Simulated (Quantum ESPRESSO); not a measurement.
# Magnetic state of SrMn2As2 from several starts

Aim: find out which collinear order of SrMn2As2 costs least.

Program: Quantum ESPRESSO 7.5. Level of theory: PBE; plane waves with GBRV 1.5 PBE potentials, no spin-orbit coupling. Results are calculated unless marked as measured.

**Measured values to reproduce.**

For SrMn2As2, trigonal, corrugated honeycomb Mn layers (Sn-flux-grown single crystal, equal domain populations assumed, 5 K), “Collinear antiferromagnetism in trigonal SrMn2As2 revealed by single-crystal neutron diffraction” (2016, arxiv:1605.02004) gives, by single-crystal neutron diffraction: moment (ordered moment per Mn, in the ab plane) 3.6 ± 0.2 μB [depends on averaging over magnetic domains with moments taken along high-symmetry …].

This is a report of a sequence of runs, with most program output left out.

## Step 1: The structure

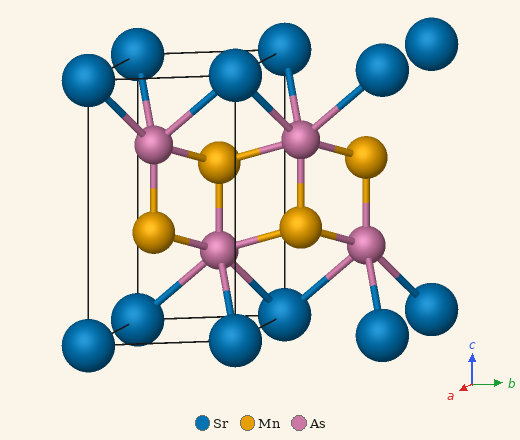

Start, viewed slightly off an axis; strontium blue, manganese orange, arsenic pink. 1×2×1 cells are drawn. Bonds to atoms that aren't drawn are left out. Some periodic images of atoms are drawn too.

The cell comes from Materials Project 2023-11-01, a database of computed structures, and need not be the stable phase.

## Step 2: Run 1 (ferro ++)

The signs are those of the starting moments on the seeded atoms, the atoms that are given a moment.

pw.in

```
&CONTROL
  calculation = 'scf'
  prefix = 'pwscf'
  outdir = './tmp'
  pseudo_dir = './pseudo'
  disk_io = 'nowf'
/
&SYSTEM
  ibrav = 0
  celldm(1) = 8
  nat = 5
  ntyp = 3
  ecutwfc = 40
  ecutrho = 280
  nbnd = 38
  occupations = 'smearing'
  smearing = 'fd'
  degauss = 0.00367493
  nspin = 2
  starting_magnetization(1) = 0
  starting_magnetization(2) = 0.2333
  starting_magnetization(3) = 0
/
&ELECTRONS
  conv_thr = 1d-08
  electron_maxstep = 150
  mixing_beta = 0.3
/
ATOMIC_SPECIES
Sr     87.6200 sr_pbe_v1.uspp.F.UPF
Mn     54.9380 mn_pbe_v1.5.uspp.F.UPF
As     74.9216 as_pbe_v1.uspp.F.UPF
CELL_PARAMETERS alat
   0.9628886845732    0.0000000000000    0.0000000000000
  -0.4814443422984    0.8338860618582    0.0000000000000
   0.0000000000000    0.0000000000000    1.7365324055280
ATOMIC_POSITIONS crystal
Sr      0.0000000000    0.0000000000    0.0000000000
Mn      0.6666666700    0.3333333300    0.3876830000
Mn      0.3333333300    0.6666666700    0.6123170000
As      0.6666666700    0.3333333300    0.7179570000
As      0.3333333300    0.6666666700    0.2820430000
K_POINTS automatic
10 10 4 0 0 0
```

Started as:

```
> OMP_NUM_THREADS=1 mpirun -n 4 pw.x -nk 4 -in pw.in > pw.out
```

The job ended after 49 s (4 MPI ranks of Intel Xeon Platinum 8559C (Emerald Rapids), shared host; peak memory 0.74 GiB; 3.2 min of CPU time).

Spin moment in the atom's sphere by atom:

```csv
atom,spin moment in the atom's sphere (μB)
Sr1,0.01
Mn2,2.78
Mn3,2.78
As4,-0.09
As5,-0.09
```

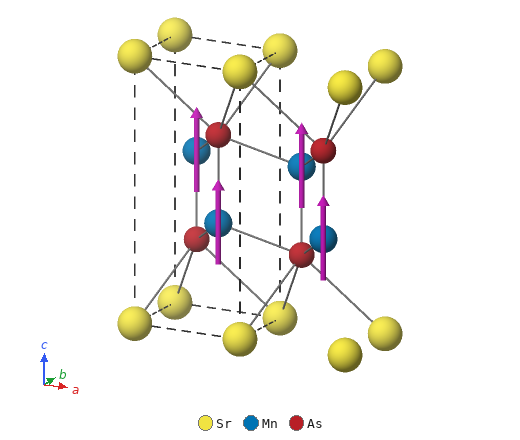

Spin moment in the atom's sphere as arrows, the longest 2.78 μB. Up and down stand for the sign. Arrows give size and sign along the axis of quantisation, drawn up and down the page. Bonds to atoms that aren't drawn are left out. 2×1×1 cells are drawn. Some periodic images of atoms are drawn too.

Read from the output:

```
smearing term TS       : 0.03751 eV
magnetization          : 5.891 μB
absolute magnetization : 6.498 μB
final state            : ferromagnetic
```

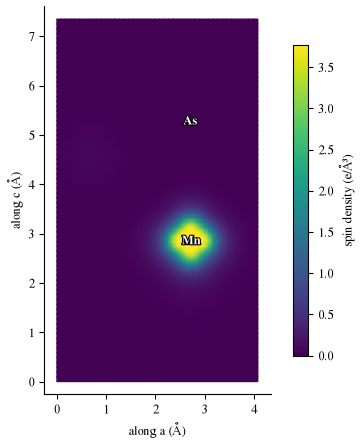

Spin density in the ac plane at fractional y = 0.333, with atoms of Mn and As within 0.2 Å of it.

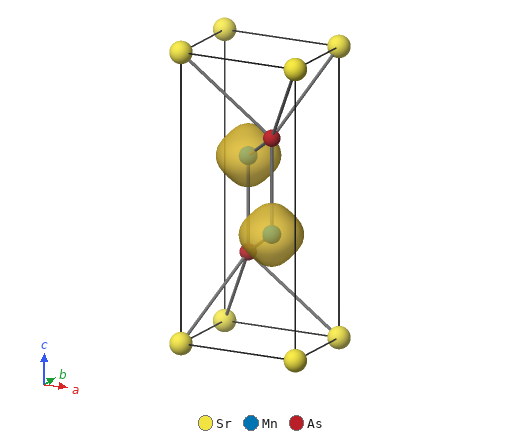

Surface of spin density = 0.31 e/Å³, which holds about 70 % of the integral of its size. Bonds to atoms that aren't drawn are left out.

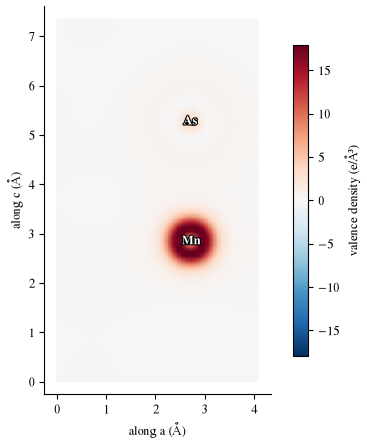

Valence density in the ac plane at fractional y = 0.333, with atoms of Mn and As within 0.2 Å of it. It is the smooth field of the valence electrons, not physical close to the nuclei.

## Step 3: Run 2, typed as antiferro +−

Edit pw.in of step 2 so:

```diff
@@ -11,6 +11,6 @@
   nat = 5
-  ntyp = 3
+  ntyp = 4
   ecutwfc = 40
   ecutrho = 280
-  nbnd = 38
+  nbnd = 34
   occupations = 'smearing'
@@ -21,3 +21,4 @@
   starting_magnetization(2) = 0.2333
-  starting_magnetization(3) = 0
+  starting_magnetization(3) = -0.2333
+  starting_magnetization(4) = 0
 /
@@ -30,3 +31,4 @@
 Sr     87.6200 sr_pbe_v1.uspp.F.UPF
-Mn     54.9380 mn_pbe_v1.5.uspp.F.UPF
+Mn1    54.9380 mn_pbe_v1.5.uspp.F.UPF
+Mn2    54.9380 mn_pbe_v1.5.uspp.F.UPF
 As     74.9216 as_pbe_v1.uspp.F.UPF
@@ -38,4 +40,4 @@
 Sr      0.0000000000    0.0000000000    0.0000000000
-Mn      0.6666666700    0.3333333300    0.3876830000
-Mn      0.3333333300    0.6666666700    0.6123170000
+Mn1     0.6666666700    0.3333333300    0.3876830000
+Mn2     0.3333333300    0.6666666700    0.6123170000
 As      0.6666666700    0.3333333300    0.7179570000
```

The job ended after 50 s (4 MPI ranks; peak memory 0.71 GiB).

Spin moment in the atom's sphere by atom:

```csv
atom,spin moment in the atom's sphere (μB)
Sr1,0.00
Mn2,3.34
Mn3,-3.34
As4,0.02
As5,-0.02
```

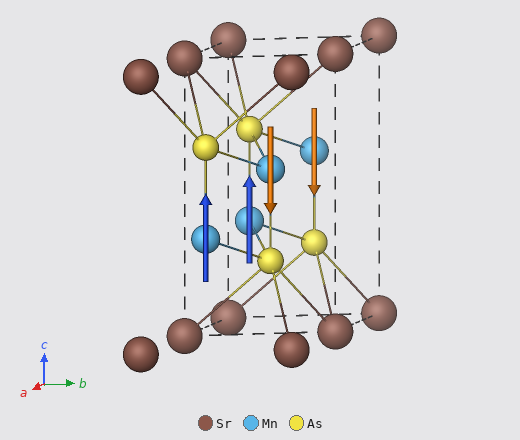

Spin moment in the atom's sphere as arrows, the longest 3.34 μB. Up and down stand for the sign. Arrows give size and sign along the axis of quantisation, drawn up and down the page. The two directions have two colours. Bonds to atoms that aren't drawn are left out. 2×1×1 cells are drawn. Some periodic images of atoms are drawn too.

Read from the output:

* smearing term TS: 0.01779 eV
* magnetization: 0 μB
* absolute magnetization: 7.734 μB
* final state: antiferromagnetic

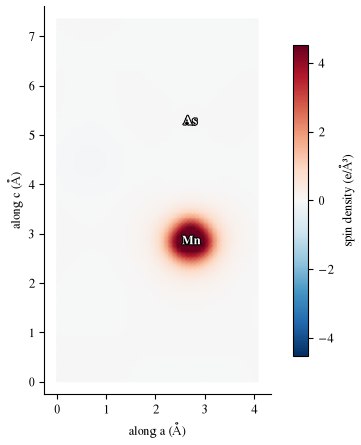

Spin density in the ac plane at fractional y = 0.333, with atoms of Mn and As within 0.2 Å of it.

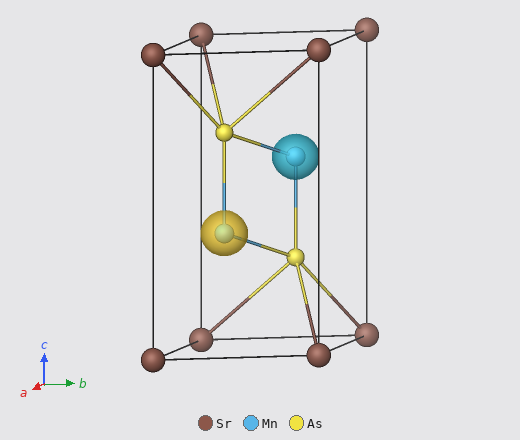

Surfaces of spin density = ±1.2 e/Å³, which hold about 50 % of the integral of its size. The two colours are the two signs. Bonds to atoms that aren't drawn are left out.

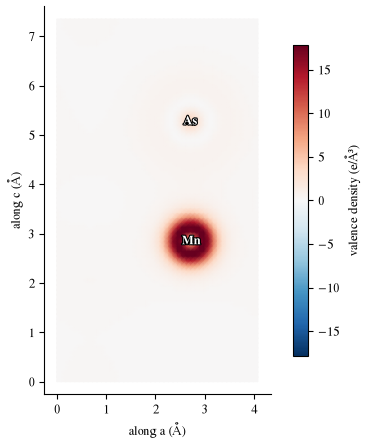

Valence density in the ac plane at fractional y = 0.333, with atoms of Mn and As within 0.2 Å of it. It is the smooth field of the valence electrons, not physical close to the nuclei.

## Step 4: Run 3, typed as antiferro q=(0,0,1/2) +−−+

The cell is doubled to 10 atoms to hold this order. The wavevector q is in fractions of the reciprocal vectors of the crystal's primitive cell, as the cells of these inputs are built from it; moments change sign between cells as cos(2π q·R).

pw.in

```
&CONTROL
  calculation = 'scf'
  prefix = 'pwscf'
  outdir = './tmp'
  pseudo_dir = './pseudo'
  disk_io = 'nowf'
/
&SYSTEM
  ibrav = 0
  celldm(1) = 8
  nat = 10
  ntyp = 4
  ecutwfc = 40
  ecutrho = 280
  nbnd = 64
  occupations = 'smearing'
  smearing = 'fd'
  degauss = 0.00367493
  nspin = 2
  starting_magnetization(1) = 0
  starting_magnetization(2) = 0.2333
  starting_magnetization(3) = -0.2333
  starting_magnetization(4) = 0
/
&ELECTRONS
  conv_thr = 2d-08
  electron_maxstep = 150
  mixing_beta = 0.3
/
ATOMIC_SPECIES
Sr     87.6200 sr_pbe_v1.uspp.F.UPF
Mn1    54.9380 mn_pbe_v1.5.uspp.F.UPF
Mn2    54.9380 mn_pbe_v1.5.uspp.F.UPF
As     74.9216 as_pbe_v1.uspp.F.UPF
CELL_PARAMETERS alat
   0.9628886845732    0.0000000000000    0.0000000000000
  -0.4814443422984    0.8338860618582    0.0000000000000
   0.0000000000000    0.0000000000000    3.4730648110561
ATOMIC_POSITIONS crystal
Sr      0.0000000000    0.0000000000    0.0000000000
Sr      0.0000000000    0.0000000000    0.5000000000
Mn1     0.6666666700    0.3333333300    0.1938415000
Mn2     0.6666666700    0.3333333300    0.6938415000
Mn2     0.3333333300    0.6666666700    0.3061585000
Mn1     0.3333333300    0.6666666700    0.8061585000
As      0.6666666700    0.3333333300    0.3589785000
As      0.6666666700    0.3333333300    0.8589785000
As      0.3333333300    0.6666666700    0.1410215000
As      0.3333333300    0.6666666700    0.6410215000
K_POINTS automatic
10 10 2 0 0 0
```

Wall time 2.6 min (4 MPI ranks); peak memory 1.3 GiB.

Spin moment in the atom's sphere by atom:

```csv
atom,spin moment in the atom's sphere (μB)
Sr1,0.01
Sr2,-0.01
Mn3,3.35
Mn4,-3.35
Mn5,-3.35
Mn6,3.35
As7,0.02
As8,-0.02
As9,-0.02
As10,0.02
```

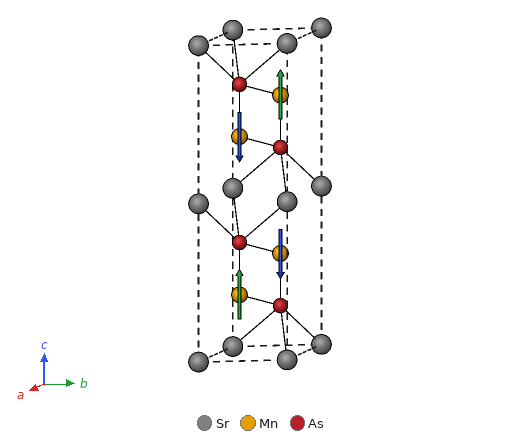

Spin moment in the atom's sphere as arrows, the longest 3.35 μB. Up and down stand for the sign. Arrows give size and sign along the axis of quantisation, drawn up and down the page. The two directions have two colours. Bonds to atoms that aren't drawn are left out. Some periodic images of atoms are drawn too.

Read from the output:

```
smearing term TS       : 0.03524 eV
magnetization          : 0 μB
absolute magnetization : 15.45 μB
final state            : antiferromagnetic
```

## Step 5: Run 4, typed as antiferro q=(0,1/2,0) +−+−

The cell is doubled to 10 atoms to hold this order.

pw.in

```
&CONTROL
  calculation = 'scf'
  prefix = 'pwscf'
  outdir = './tmp'
  pseudo_dir = './pseudo'
  disk_io = 'nowf'
/
&SYSTEM
  ibrav = 0
  celldm(1) = 8
  nat = 10
  ntyp = 4
  ecutwfc = 40
  ecutrho = 280
  nbnd = 64
  occupations = 'smearing'
  smearing = 'fd'
  degauss = 0.00367493
  nspin = 2
  starting_magnetization(1) = 0
  starting_magnetization(2) = 0.2333
  starting_magnetization(3) = -0.2333
  starting_magnetization(4) = 0
/
&ELECTRONS
  conv_thr = 2d-08
  electron_maxstep = 150
  mixing_beta = 0.3
/
ATOMIC_SPECIES
Sr     87.6200 sr_pbe_v1.uspp.F.UPF
Mn1    54.9380 mn_pbe_v1.5.uspp.F.UPF
Mn2    54.9380 mn_pbe_v1.5.uspp.F.UPF
As     74.9216 as_pbe_v1.uspp.F.UPF
CELL_PARAMETERS alat
   0.9628886845732    0.0000000000000    0.0000000000000
  -0.9628886845968    1.6677721237164    0.0000000000000
   0.0000000000000    0.0000000000000    1.7365324055280
ATOMIC_POSITIONS crystal
Sr      0.0000000000    0.0000000000    0.0000000000
Sr      0.0000000000    0.5000000000    0.0000000000
Mn1     0.6666666700    0.1666666650    0.3876830000
Mn2     0.6666666700    0.6666666650    0.3876830000
Mn1     0.3333333300    0.3333333350    0.6123170000
Mn2     0.3333333300    0.8333333350    0.6123170000
As      0.6666666700    0.1666666650    0.7179570000
As      0.6666666700    0.6666666650    0.7179570000
As      0.3333333300    0.3333333350    0.2820430000
As      0.3333333300    0.8333333350    0.2820430000
K_POINTS automatic
10 5 4 0 0 0
```

The job ended after 5.7 min (4 MPI ranks; peak memory 1.7 GiB).

Numbers from this step:

| Quantity | Value |
| --- | --- |
| smearing term TS | 0.05498 eV |
| magnetization | 0 μB |
| absolute magnetization | 15.19 μB |
| final state | antiferromagnetic |
| largest moment | 3.290 μB |

## Step 6: Run 5 (antiferro q=(0,1/2,0) +−−+)

The cell is doubled to 10 atoms to hold this order.

Edit pw.in of step 5 so:

```diff
@@ -43,4 +43,4 @@
 Mn2     0.6666666700    0.6666666650    0.3876830000
-Mn1     0.3333333300    0.3333333350    0.6123170000
-Mn2     0.3333333300    0.8333333350    0.6123170000
+Mn2     0.3333333300    0.3333333350    0.6123170000
+Mn1     0.3333333300    0.8333333350    0.6123170000
 As      0.6666666700    0.1666666650    0.7179570000
```

Wall time 4.8 min (4 MPI ranks); peak memory 1.7 GiB; 19 min of CPU time.

This step gave:

* smearing term TS: 0.01727 eV
* magnetization: 0 μB
* absolute magnetization: 15.54 μB
* final state: antiferromagnetic
* largest moment: 3.407 μB

## Step 7: Run 6, typed as no spin polarisation

pw.in

```
&CONTROL
  calculation = 'scf'
  prefix = 'pwscf'
  outdir = './tmp'
  pseudo_dir = './pseudo'
  disk_io = 'nowf'
/
&SYSTEM
  ibrav = 0
  celldm(1) = 8
  nat = 5
  ntyp = 3
  ecutwfc = 40
  ecutrho = 280
  nbnd = 34
  occupations = 'smearing'
  smearing = 'fd'
  degauss = 0.00367493
/
&ELECTRONS
  conv_thr = 1d-08
  electron_maxstep = 150
  mixing_beta = 0.3
/
ATOMIC_SPECIES
Sr     87.6200 sr_pbe_v1.uspp.F.UPF
Mn     54.9380 mn_pbe_v1.5.uspp.F.UPF
As     74.9216 as_pbe_v1.uspp.F.UPF
CELL_PARAMETERS alat
   0.9628886845732    0.0000000000000    0.0000000000000
  -0.4814443422984    0.8338860618582    0.0000000000000
   0.0000000000000    0.0000000000000    1.7365324055280
ATOMIC_POSITIONS crystal
Sr      0.0000000000    0.0000000000    0.0000000000
Mn      0.6666666700    0.3333333300    0.3876830000
Mn      0.3333333300    0.6666666700    0.6123170000
As      0.6666666700    0.3333333300    0.7179570000
As      0.3333333300    0.6666666700    0.2820430000
K_POINTS automatic
10 10 4 0 0 0
```

Elapsed: 23 s, on 4 MPI ranks; peak memory 0.57 GiB; 93 s of CPU time.

This step gave:

* smearing term TS: 0.07990 eV
* final state: non-magnetic (no spin polarisation)

## Step 8: Energies of the orders

An order is kept where moments of 0.15 μB or more survive with the typed signs; meshes match where a doubled cell samples the same k points as the first cell.

Orders:

```csv
start,final state,typed order kept,energy over the lowest (meV a seeded atom),largest site moment (μB),net moment (μB a cell of the first run),mesh matched,CPU time (s)
ferro ++,ferromagnetic,yes,277.9,2.784,5.891,yes,193.2
antiferro +-,antiferromagnetic,yes,0,3.345,0,yes,199.5
"antiferro q=(0,0,1/2) +--+",antiferromagnetic,yes,9.543,3.35,0,yes,613.8
"antiferro q=(0,1/2,0) +-+-",antiferromagnetic,yes,183.7,3.29,0,yes,1355
"antiferro q=(0,1/2,0) +--+",antiferromagnetic,yes,75.51,3.407,0,yes,1160
no spin polarisation,non-magnetic,-,863.4,0,0,yes,92.64
```

## Step 9: Outcome

| Quantity | Value |
| --- | --- |
| lowest state found | antiferromagnetic (from antiferro +-) |
| largest site moment | 3.34 μB |
| next state with moments | antiferromagnetic, 9.54 meV a seeded atom higher |
| state without moments | 863 meV a seeded atom higher |

**Reading.** This is the lowest of 6 collinear or spinless starts, no proof of the ground state. A computed site moment is spin alone and hangs on the region that is counted: the program's spheres do not touch and miss the tail of the moment. Measured moments hold any orbital part as well, and belong to the order of the sample, which need not be the order of this run.

Comparison with the measured values:

| quantity | measured | in the sphere |
| --- | --- | --- |
| moment (Mn) (μB) | 3.6 | 3.34 (-7.1 %) |

Measured values from arxiv:1605.02004 (2016).

How well it matches: The moment is off by -7.1 %. No cell relaxation is part of this session.

[Logs and program files are shortened in this print: banners, set-up blocks, solver, clock and traceback lines can be left out without a mark of their own.]

[Logs are printed without paths, hosts, clocks, repeated set-up lines and the standing remarks that a program may print on its own settings, such as how far it seeks lower states.]

[Hosts, paths, dates, database ids (printed as entryN), source tags and the programs' standing remarks are cut or masked in the printed files.]

[Where a cell is said to come from a database of computed structures, the database is the Materials Project.]
